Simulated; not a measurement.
**Field-gradient calculation of SiO$_{2}$**

The run: field-gradient calculation of SiO$_{2}$ (12 atoms in the cell). Method and program: DFT, r2SCAN, plane-wave PAW, default files, scalar-relativistic, no spin polarisation.

The structure derives from an entry of the Crystallography Open Database. It belongs to a series of runs on one base structure; here: functional r2SCAN. Figures and captions count atoms from 1; the log counts them from 0 in places.

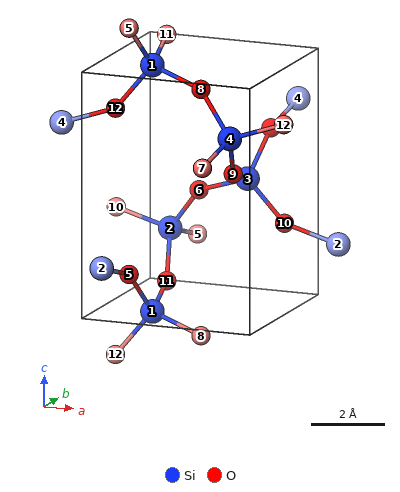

Fig. 1: The input geometry (ball-and-stick view of the cell of the calculation, seen slightly off an axis; neighbours outside the cell are drawn fainter; atoms are numbered from 1 in the order of the input).

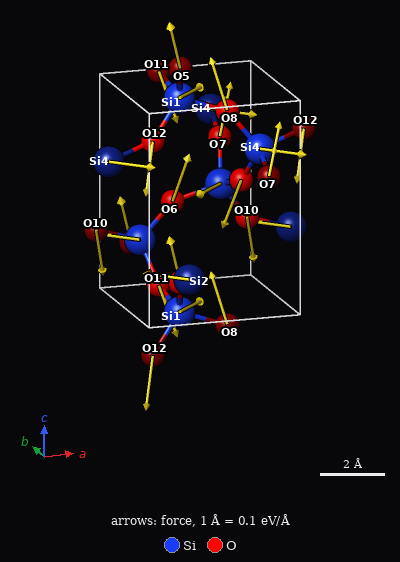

Fig. 2: Forces on the atoms as yellow arrows (ball-and-stick view of the cell of the calculation, seen slightly off an axis; neighbours outside the cell are drawn fainter; atoms are numbered from 1 in the order of the input). The largest act on all 8 O atoms (0.18 eV/Å); all 4 Si atoms (0.17 eV/Å). The geometry is not a stationary point of this energy.

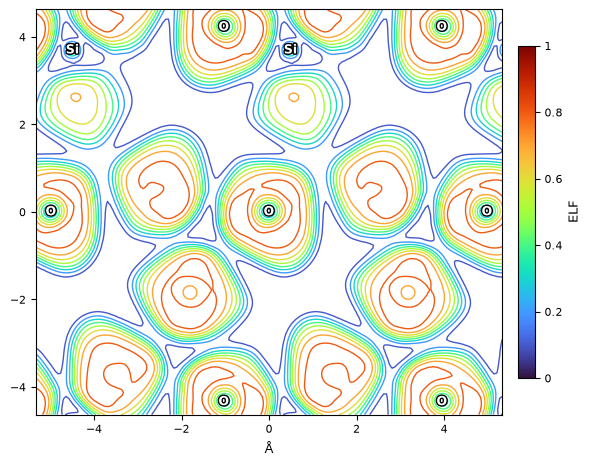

Fig. 3: ELF on the (011) plane of the conventional cell. The section cuts through Si and O sites. The fields are those of the smooth PAW valence density.

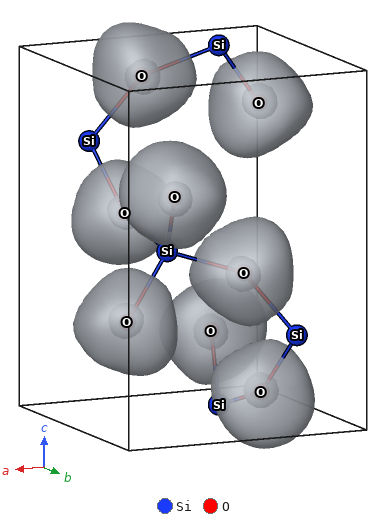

Fig. 4: Isosurface of the electron localisation function at 0.65 (grey), seen at an oblique angle. Only the valence region is drawn (cores and ρ < 0.01 e/Å³ removed). Sticks mark near contacts. The outline is the cell set on symmetry axes. Profiles from the grid: Si–O (1.60 Å): the ELF peaks at about 0.85 between the atoms, which marks a polar covalent bond.

These pictures come from the run below.

### Input file
```yaml
crystal:
  lattice:
    - [4.982, 0.0, 0.0]
    - [0.0, 4.982, 0.0]
    - [0.0, 0.0, 6.963]
  atoms:
    - { symbol: Si, position: [0.29897, 0.29897, 0.0] }
    - { symbol: Si, position: [0.20103, 0.79897, 0.25] }
    - { symbol: Si, position: [0.70103, 0.70103, 0.5] }
    - { symbol: Si, position: [0.79897, 0.20103, 0.75] }
    - { symbol: O, position: [0.23989, 0.10347, 0.17813] }
    - { symbol: O, position: [0.39653, 0.73989, 0.42813] }
    - { symbol: O, position: [0.76011, 0.89653, 0.67813] }
    - { symbol: O, position: [0.60347, 0.26011, 0.92813] }
    - { symbol: O, position: [0.73989, 0.39653, 0.57187] }
    - { symbol: O, position: [0.89653, 0.76011, 0.32187] }
    - { symbol: O, position: [0.26011, 0.60347, 0.07187] }
    - { symbol: O, position: [0.10347, 0.23989, 0.82187] }
kpoints:
  mp_grid: { grid: [6, 6, 4] }
scf:
  occupations: { method: fermi_dirac, width: 0.01 }
hamiltonian:
  xc: r2scan
  pseudopotentials: { kind: paw }
output:
  forces: true
  stress: true
  populations: true
  efg: { quadrupole_moments_barn: { O: -0.02558 }, contact_densities: true }
  write_density: true
  write_potential: true
  elf: true
  volumetric_format: npy
```

Launched with:
```bash
dft run input.yaml --threads 1 --pin off --max-ram 3072MiB --backend cpu --events-out ev --progress --plain --runs-dir out
```

### What the program printed
```
Engine: dft, aarch64-unknown-linux-gnu
Pseudopotentials: kind: paw
Pseudopotential: Si, paw, valence charge 4, recommended cutoff 500 eV (meta_gga), Si.paw
Pseudopotential: O, paw, valence charge 6, recommended cutoff 500 eV (meta_gga), O.paw
Functional definition: r2SCAN
  parameter k0 = 0.174
  parameter k1 = 0.065
  parameter a1 = 4.9479
  exchange = r2scan_x(k0 = k0, k1 = k1, a1 = a1)
  correlation = r2scan_c
Crystal: 12 atoms, lattice volume = 172.824 Å³
Basis set: ecut = 500 eV, 4373 PW (Γ), exchange–correlation on 160×160×216 points (64 copies of the dense FFT grid, shifted against one another)
Bands: 44, of which v1, the nominal top of the filled ones, is band 32 counted from 1 (31 counted from 0)
Symmetry: 8 space group operations
Space group: P41212 (ITA 92), of the structure as read, at distance tolerance 5.6e-5 Å
k-points: 30 of 144 (time reversal used)
Non-local potential: Si, projectors of the file, l = 0: 2, l = 1: 2, l = 2: 2
Non-local potential: O, projectors of the file, l = 0: 2, l = 1: 2, l = 2: 1
PAW form: soft (Blöchl's): semilocal exchange-correlation on the pseudo side does not see the compensation charge
PAW frozen core: Si, regenerated for the run's functional (the file was generated under x = pbe(κ = 0.804, μ = 0.2195149727645171), c = pbe(β = 0.06672455060314922))
PAW frozen core: O, regenerated for the run's functional (the file was generated under x = pbe(κ = 0.804, μ = 0.2195149727645171), c = pbe(β = 0.06672455060314922))
PAW one-centre angular grid: Si, 302 points (default); XC on 160 Gauss nodes
PAW one-centre angular grid: O, 302 points (default); XC on 160 Gauss nodes
Initial density: superposition of atomic densities (neutral atoms: chi_scale 0, normalization atom), corrected by the library's trained network
Initial wavefunctions: pseudopotential atomic-orbital guess
Functional: x = r2scan, c = r2scan; τ floored in thin density (d = 2e-4 eV/Å³)
SCF iter   1: F=—  HF=-7119.952933 eV  |F-HF|=—  |Δ(HF+E_count)|=         —  Δρ=6.98e-3  dr2=8.29e-2  dr2_τ=1.09e0  ethr=1.77e-3  ⟨swp⟩=7.4  Hψ=6684  notcnv=0  defer=18
preconditioner: auto → Resta (q_TF=auto, 2.312 Å⁻¹)  ε∞=2.6  [insulator: Δε(μ)=6.419 eV  Ē_g=18.001 eV  σ=0.010 eV  W_gap=1.00  n_scr=36 (ndim 8)  ℏωp=22.6 eV  f_vac=0.232  D(μ)=0.00/eV (n_scr^D=0)  ε∞_Penn≈2.6]
SCF iter   2: F=—  HF=-7120.294909 eV  |F-HF|=—  |Δ(HF+E_count)|=   3.42e-1  Δρ=4.45e-3  dr2=2.16e-2  dr2_τ=1.97e-3  ethr=1.30e-4  ⟨swp⟩=3.5  Hψ=2953  notcnv=0  defer=161
SCF iter   3: F=—  HF=-7120.292642 eV  |F-HF|=—  |Δ(HF+E_count)|=   2.27e-3  Δρ=6.78e-4  dr2=7.29e-4  dr2_τ=1.99e-4  ethr=3.38e-5  ⟨swp⟩=2.0  Hψ=2078  notcnv=0  defer=161
SCF iter   4: F=—  HF=-7120.292635 eV  |F-HF|=—  |Δ(HF+E_count)|=   6.52e-6  Δρ=1.77e-4  dr2=2.48e-5  dr2_τ=3.11e-6  ethr=1.14e-6  ⟨swp⟩=2.1  Hψ=2287  notcnv=0  defer=161
SCF iter   5: F=—  HF=-7120.292637 eV  |F-HF|=—  |Δ(HF+E_count)|=   1.25e-6  Δρ=7.44e-5  dr2=9.00e-6  dr2_τ=3.67e-7  ethr=3.88e-8  ⟨swp⟩=2.0  Hψ=2119  notcnv=0  defer=161
SCF iter   6: F=—  HF=-7120.292637 eV  |F-HF|=—  |Δ(HF+E_count)|=   5.59e-9  Δρ=2.84e-5  dr2=1.38e-6  dr2_τ=2.24e-8  ethr=1.41e-8  ⟨swp⟩=3.0  Hψ=2177  notcnv=0  defer=161
SCF iter   7: F=-7120.292637 eV  HF=-7120.292637 eV  |F-HF|=4.70e-9  |Δ(HF+E_count)|=   5.66e-8  Δρ=3.16e-6  dr2=1.82e-8  dr2_τ=7.59e-10  ethr=1.56e-10  ⟨swp⟩=15.5  Hψ=10744  notcnv=0
SCF 1 converged in 7 iterations: F = -7120.292637 eV  dr2 = 1.82e-8
  greatest PAW one-centre occupation: 0.870 electrons in one spin orbital (limit 2), on the O atom at site 11 (counted from 0), in its partial waves of l = 0
SCF converged after 7 iterations
Free energy (F): -7120.292637 eV
Harris-Foulkes:  -7120.292637 eV  (|F-HF|=4.70e-9)
Internal energy: -7120.292637 eV  (E = F + TS)
E sigma→0 (E₀):  -7120.292637 eV
Fermi energy:    4.077547 eV
--- Per-component energies (eV) ---
  E_band       = -405.401691
  E_kinetic    = 1623.195972
  E_local      = -4552.775056  (includes V_loc(G=0)·N_el)
  E_nonlocal   = 472.877727
  E_hartree    = 1681.790995
  E_xc         = -800.789225
  E_vxc        = -1060.294862  (∫ρ·V_xc dr)
  E_paw        = -3368.210722  (= ΣΔE_a)
  E_vpaw       = -318.943049  (= ΣTr[D̂ρ^β])
  E_aug_tail   = 0.008344  (compensation charges beyond the density's cutoff)
  E_vtau       = 66.949876  (kinetic-family band-sum trace: ∫τ·v_τ [+ j·A + Jᵃ·Aᵃ] dr)
  E_ewald      = -2175.829413
  E_core_change = -0.561259  (= ΣΔE_core)
  E_smearing   = -0.000000  (= −TS)
  E_closure    = -0.000000  (closes the sum)
  Σ components = -7120.292637   (vs F -7120.292637, Δ=0.00e0)
--- Forces (eV/Å), atoms counted from 1 ---
  atom   1  Si     0.12003059     0.12003059     0.00000000
  atom   2  Si    -0.12003059     0.12003059     0.00000000
  atom   3  Si    -0.12003059    -0.12003059     0.00000000
  atom   4  Si     0.12003059    -0.12003059    -0.00000000
  atom   5  O     -0.05125719    -0.04123955     0.17057293
  atom   6  O      0.04123955    -0.05125719     0.17057293
  atom   7  O      0.05125719     0.04123955     0.17057293
  atom   8  O     -0.04123955     0.05125719     0.17057293
  atom   9  O     -0.05125719     0.04123955    -0.17057293
  atom  10  O      0.04123955     0.05125719    -0.17057293
  atom  11  O      0.05125719    -0.04123955    -0.17057293
  atom  12  O     -0.04123955    -0.05125719    -0.17057293
  max |Σ_I F_I| component: 1.39e-16 eV/Å
--- Stress (GPa, compression-positive) ---
        1.582285       0.000000      -0.000000
        0.000000       1.582285      -0.000000
       -0.000000      -0.000000       1.985922
  P = ⅓ Tr σ = 1.7168 GPa (17.168 kbar)
--- PAW observables at the nuclei: V_zz in 10²¹ V/m², potentials from the cell's mean, atoms counted from 1 ---
  atom   1  Si V_zz =    -0.266656   η = 0.5386   by run symmetry: allowed
            electrostatic potential = -1352.928326 V   contact ρ = 12779.683311 e/Å³
  atom   2  Si V_zz =    -0.266656   η = 0.5386   by run symmetry: allowed
            electrostatic potential = -1352.928326 V   contact ρ = 12779.683311 e/Å³
  atom   3  Si V_zz =    -0.266656   η = 0.5386   by run symmetry: allowed
            electrostatic potential = -1352.928326 V   contact ρ = 12779.683311 e/Å³
  atom   4  Si V_zz =    -0.266656   η = 0.5386   by run symmetry: allowed
            electrostatic potential = -1352.928326 V   contact ρ = 12779.683311 e/Å³
  atom   5  O  V_zz =    +9.053920   η = 0.1368   by run symmetry: allowed   C_q = -5.6000 MHz
            electrostatic potential = -617.988782 V   contact ρ = 2148.313453 e/Å³
  atom   6  O  V_zz =    +9.053920   η = 0.1368   by run symmetry: allowed   C_q = -5.6000 MHz
            electrostatic potential = -617.988782 V   contact ρ = 2148.313453 e/Å³
  atom   7  O  V_zz =    +9.053920   η = 0.1368   by run symmetry: allowed   C_q = -5.6000 MHz
            electrostatic potential = -617.988782 V   contact ρ = 2148.313453 e/Å³
  atom   8  O  V_zz =    +9.053920   η = 0.1368   by run symmetry: allowed   C_q = -5.6000 MHz
            electrostatic potential = -617.988782 V   contact ρ = 2148.313453 e/Å³
  atom   9  O  V_zz =    +9.053920   η = 0.1368   by run symmetry: allowed   C_q = -5.6000 MHz
            electrostatic potential = -617.988782 V   contact ρ = 2148.313453 e/Å³
  atom  10  O  V_zz =    +9.053920   η = 0.1368   by run symmetry: allowed   C_q = -5.6000 MHz
            electrostatic potential = -617.988782 V   contact ρ = 2148.313453 e/Å³
  atom  11  O  V_zz =    +9.053920   η = 0.1368   by run symmetry: allowed   C_q = -5.6000 MHz
            electrostatic potential = -617.988782 V   contact ρ = 2148.313453 e/Å³
  atom  12  O  V_zz =    +9.053920   η = 0.1368   by run symmetry: allowed   C_q = -5.6000 MHz
            electrostatic potential = -617.988782 V   contact ρ = 2148.313453 e/Å³
--- Band table (eV; the first three rows and the last of 30) ---
  k-point 0: bands = ["-19.5799", "-18.6773", "-18.6773", "-17.5329", "-17.4798", "-17.4761", "-17.4651", "-17.4651", "-8.7324", "-6.6141", "-6.6141", "-5.0103", "-4.8856", "-4.8856", "-4.3824", "-4.2149", "-2.1355", "-2.1087", "-2.1087", "-1.5406", "-1.4765", "-1.1842", "-0.9590", "-0.9197", "-0.9197", "-0.4477", "-0.4477", "-0.3199", "0.2233", "0.6162", "0.6162", "0.8917", "7.2634", "10.5483", "10.5483", "11.0250", "11.0250", "11.5413", "11.8777", "12.9183", "12.9344", "12.9344", "13.2431", "13.4687"]
  k-point 1: bands = ["-19.5164", "-19.0424", "-18.2791", "-17.6342", "-17.4782", "-17.4740", "-17.4686", "-17.4653", "-8.5571", "-7.3818", "-5.9100", "-5.1020", "-4.8567", "-4.7750", "-4.4878", "-4.3208", "-2.0872", "-2.0803", "-1.9780", "-1.4891", "-1.4030", "-1.1587", "-1.1104", "-1.0044", "-0.9575", "-0.8372", "-0.1922", "0.0091", "0.2705", "0.4251", "0.5843", "0.7754", "7.6132", "9.6560", "10.9007", "11.2646", "11.3511", "11.5802", "11.6523", "12.7266", "12.7626", "13.0446", "13.1585", "13.2665"]
  k-point 2: bands = ["-19.3317", "-19.3317", "-17.9067", "-17.9067", "-17.4739", "-17.4739", "-17.4692", "-17.4692", "-8.0727", "-8.0727", "-5.3920", "-5.3920", "-4.6982", "-4.6982", "-4.5569", "-4.5569", "-2.0397", "-2.0397", "-1.6709", "-1.6709", "-1.2408", "-1.2408", "-1.0705", "-1.0705", "-1.0664", "-1.0664", "0.0973", "0.0973", "0.3735", "0.3735", "0.4928", "0.4928", "8.5201", "8.5201", "11.3156", "11.3156", "11.4485", "11.4485", "12.2707", "12.2707", "12.4902", "12.4902", "13.2655", "13.2655"]
  k-point 29: bands = ["-18.6392", "-18.6392", "-18.6392", "-18.6392", "-17.5410", "-17.5410", "-17.5410", "-17.5410", "-6.6348", "-6.6348", "-6.6348", "-6.6348", "-4.2651", "-4.2651", "-4.2651", "-4.2651", "-2.1448", "-2.1448", "-2.1448", "-2.1448", "-1.3913", "-1.3913", "-1.3913", "-1.3913", "-0.4845", "-0.4845", "-0.4845", "-0.4845", "0.2503", "0.2503", "0.2503", "0.2503", "10.8949", "10.8949", "10.8949", "10.8949", "11.5504", "11.5504", "11.5504", "11.5504", "12.3422", "12.3422", "12.3422", "12.3422"]
--- Löwdin populations: 12 sites ---
  site symbol       q [e]
     0     Si      2.1179
     1     Si      2.1179
     2     Si      2.1179
     3     Si      2.1179
     4      O      6.8320
     5      O      6.8320
     6      O      6.8320
     7      O      6.8320
     8      O      6.8320
     9      O      6.8320
    10      O      6.8320
    11      O      6.8320
  spilling = 0.013632 (of n_electrons = 64.000000)
```

### File populations.tsv
```
# site	symbol	l	j	q
# orbitals = lowdin
# n_electrons = 64.000000
# spilling = 0.013632
0	Si	0_3S	-	0.655177
0	Si	1_3P	-	1.462700
1	Si	0_3S	-	0.655177
1	Si	1_3P	-	1.462700
2	Si	0_3S	-	0.655177
2	Si	1_3P	-	1.462700
3	Si	0_3S	-	0.655177
3	Si	1_3P	-	1.462700
4	O	0_2S	-	1.601353
4	O	1_2P	-	5.230654
5	O	0_2S	-	1.601353
5	O	1_2P	-	5.230654
6	O	0_2S	-	1.601353
6	O	1_2P	-	5.230654
7	O	0_2S	-	1.601353
7	O	1_2P	-	5.230654
8	O	0_2S	-	1.601353
8	O	1_2P	-	5.230654
9	O	0_2S	-	1.601353
9	O	1_2P	-	5.230654
10	O	0_2S	-	1.601353
10	O	1_2P	-	5.230654
11	O	0_2S	-	1.601353
11	O	1_2P	-	5.230654
```

### File rho_z.tsv
```
# z_ang	rho[e/angstrom^3]
# format = dft-planar-average/11
# lattice	4.982000000	0.000000000	0.000000000
# lattice	0.000000000	4.982000000	0.000000000
# lattice	0.000000000	0.000000000	6.963000000
# sites	12
# site	14	1.489468540	1.489468540	0.000000000
# site	14	1.001531460	3.980468540	1.740750000
# site	14	3.492531460	3.492531460	3.481500000
# site	14	3.980468540	1.001531460	5.222250000
# site	8	1.195131980	0.515487540	1.240319190
# site	8	1.975512460	3.686131980	2.981069190
# site	8	3.786868020	4.466512460	4.721819190
# site	8	3.006487540	1.295868020	6.462569190
# site	8	3.686131980	1.975512460	3.981930810
# site	8	4.466512460	3.786868020	2.241180810
# site	8	1.295868020	3.006487540	0.500430810
# site	8	0.515487540	1.195131980	5.722680810
0.000000	2.870136e-1
0.128944	3.040714e-1
0.257889	3.430424e-1
0.386833	3.813682e-1
0.515778	4.047692e-1
0.644722	4.113815e-1
0.773667	4.094569e-1
0.902611	4.085048e-1
1.031556	4.107839e-1
1.160500	4.098270e-1
1.289444	3.953359e-1
1.418389	3.634737e-1
1.547333	3.222772e-1
1.676278	2.915092e-1
1.805222	2.915092e-1
1.934167	3.222772e-1
2.063111	3.634737e-1
2.192056	3.953359e-1
2.321000	4.098270e-1
2.449944	4.107839e-1
2.578889	4.085048e-1
2.707833	4.094569e-1
2.836778	4.113815e-1
2.965722	4.047692e-1
3.094667	3.813682e-1
3.223611	3.430424e-1
3.352556	3.040714e-1
3.481500	2.870136e-1
3.610444	3.040714e-1
3.739389	3.430424e-1
3.868333	3.813682e-1
3.997278	4.047692e-1
4.126222	4.113815e-1
4.255167	4.094569e-1
4.384111	4.085048e-1
4.513056	4.107839e-1
4.642000	4.098270e-1
4.770944	3.953359e-1
4.899889	3.634737e-1
5.028833	3.222772e-1
5.157778	2.915092e-1
5.286722	2.915092e-1
5.415667	3.222772e-1
5.544611	3.634737e-1
5.673556	3.953359e-1
5.802500	4.098270e-1
5.931444	4.107839e-1
6.060389	4.085048e-1
6.189333	4.094569e-1
6.318278	4.113815e-1
6.447222	4.047692e-1
6.576167	3.813682e-1
6.705111	3.430424e-1
6.834056	3.040714e-1
```

### Summary

```tsv
quantity	value
outcome	converged
space group (tolerance 0.01 Å)	P4₁2₁2 (92)
electrons treated	64
free energy	−7120.2926 eV
Fermi energy	4.078 eV
gap on the k-point mesh	6.37 eV
pressure	1.72 GPa
field gradient V_zz (10²¹ V/m²)	Si −0.27, Si −0.27, Si −0.27, Si −0.27, O 9.05, O 9.05, O 9.05, O 9.05 (the first 8 of 12 sites)
largest force (length of the vector)	0.183 eV/Å
hardware	1 thread of Arm Neoverse V2, 24 GiB of memory available, shared host
wall time	59 s
peak memory	0.76 GiB
```
